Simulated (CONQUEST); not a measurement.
System: HfO₂, space group Pca2_1 (No. 29).

Structure:
```
Hf O
1.0
     5.00476    0.00000    0.00000
     0.00000    5.03269    0.00000
     0.00000    0.00000    5.21946
Hf O
4 8
Direct
  0.73252 0.74144 0.96699
  0.73252 0.24144 0.53301
  0.26748 0.74144 0.46699
  0.26748 0.24144 0.03301
  0.92865 0.87927 0.63213
  0.92865 0.37927 0.86787
  0.53988 0.49229 0.23395
  0.53988 0.99229 0.26605
  0.46012 0.99229 0.76605
  0.46012 0.49229 0.73395
  0.07135 0.87927 0.13213
  0.07135 0.37927 0.36787
```

Method: DFT in numerical atomic orbitals with pseudopotentials, no spin polarisation; energies at scaled volumes of the given cell, shape and fractions fixed, counted from the fit's minimum, third-order Birch-Murnaghan fit (CONQUEST 1.3). Level: PBE.

- k mesh: 6×5×5
- occupations: Fermi–Dirac
- smearing width: 0.05 eV
- potentials: PseudoDojo NC PBE
- program settings: basis DZ, grid points 60,60,60

What does the calculation give for the energy and pressure against volume? The volume takes the values 10.30, 10.52, 10.74, 10.96, 11.17, 11.39, 11.61 Å³/atom.

A third-order Birch–Murnaghan fit gives V0 = 11.33 Å³/atom, B0 = 252 GPa and B′ = 4.4. The energy is 87.47 meV/atom at volume 10.30 Å³/atom and 5.41 meV/atom at 11.61 Å³/atom; the lowest computed point is at volume 11.39 Å³/atom (0.18 meV/atom). The pressure falls from 29.54 GPa at volume 10.30 Å³/atom to −6.02 GPa at 11.61 Å³/atom, and changes sign near 11.33 Å³/atom.

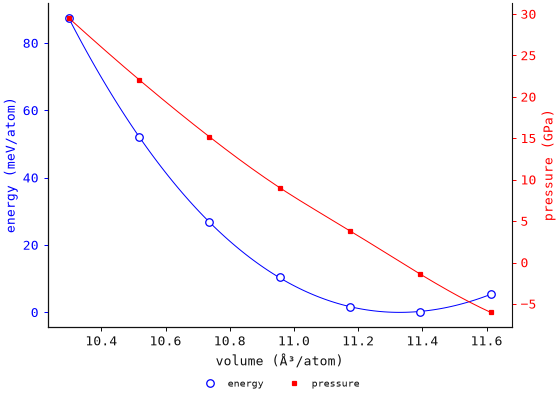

Caveats: small atomic basis; shape and atomic fractions are frozen while scaling, which makes layered, chain and framework solids too stiff.

The PBE equation of state behind this took 28 min of wall time on one thread of Intel Xeon Platinum 8259CL (Skylake/Cascade Lake). The host was shared, so the time is rough.
